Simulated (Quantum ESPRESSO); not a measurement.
# The Cu K absorption edge of YCu

YCu (space group Pm3̄m, No. 221); a = 3.458 Å. Nearest to the absorbing atom are eight Y at 2.99 Å and six Cu at 3.46 Å. The Cu K edge was computed with LDA in Quantum ESPRESSO's XSpectra, from dipole transitions into the empty bands. One of the 8 atoms of the repeated cell carries a core hole, and the excited electron sits in the lowest empty state. The lines are broadened by a Lorentzian of 0.78 eV half width that widens to 1.75 eV at 25 eV.

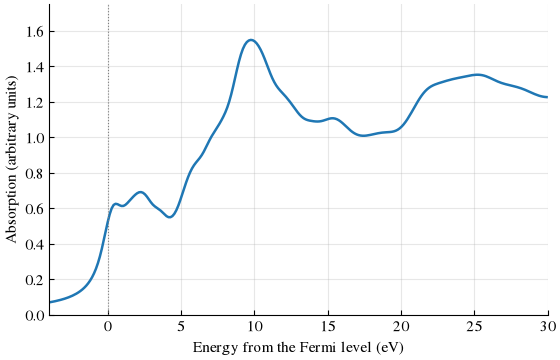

The dipole rule lets the 1s electron go into empty p states of the Cu atom alone. The curve peaks 9.8 eV above the Fermi level; further maxima stand at 2.2 eV, 15.3 eV and 25.2 eV (45 %, 72 % and 87 % of its height). Only 6.0 Å part a hole from its images, so a larger cell could change the shape somewhat. The run says nothing on whether this crystal structure is the stable one.

What the underlying runs cost (LDA, YCu, cutoff 61 Ry), all on 4 MPI ranks of Arm Neoverse V2, shared host:

| program | run | atoms | k-mesh | core hole | wall time |
| --- | --- | --- | --- | --- | --- |
| Quantum ESPRESSO's pw.x | SCF | 2 | 8×8×8 | – | 6.1 s |
| Quantum ESPRESSO's pw.x | SCF | 8 | 5×5×5 | XCH | 48 s |
| Quantum ESPRESSO's xspectra.x | absorption spectrum | 8 | 5×5×5 | XCH | 2.5 min |

Each time is that of one step. Some steps read the files of earlier runs, which need not all be listed here.

[This study's Quantum ESPRESSO runs used version 7.5.]
